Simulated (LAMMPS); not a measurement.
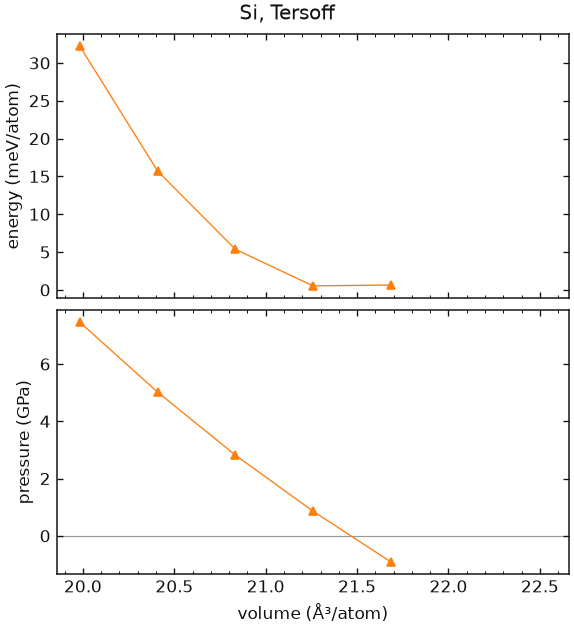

The picture above shows the energy and pressure against volume for Si, space group I4/mmm (No. 139).

Cell as given: a = 5.081 Å, b = 5.081 Å, c = 5.081 Å, α = 98.23°, β = 98.23°, γ = 135.53°; 4 atoms.

Method: interatomic potential or force field; energies at scaled volumes of the given cell, shape and fractions fixed unless a setting frees them, counted from the fit's minimum, third-order Birch-Murnaghan fit (LAMMPS 22 Jul 2025 update 4).

- method: Tersoff
- potentials: SiC_Erhart Albe.tersoff

The points at volume 22.11 Å³/atom and 22.53 Å³/atom are left out of the plot. What values does the calculation give there?

```json
{"volume (Å³/atom)": "22.11", "energy (meV/atom)": "5.20", "pressure (GPa)": "-2.49"}
{"volume (Å³/atom)": "22.53", "energy (meV/atom)": "13.74", "pressure (GPa)": "-3.92"}
```

Note: shape and atomic fractions are frozen while scaling, which makes layered, chain and framework solids too stiff.

Cost: the LAMMPS run behind this took 0.17 s on one thread of Intel Xeon 6975P-C (Granite Rapids). Command: `lmp -in in.lammps -log none -nocite`. The host was shared, so the time is rough.
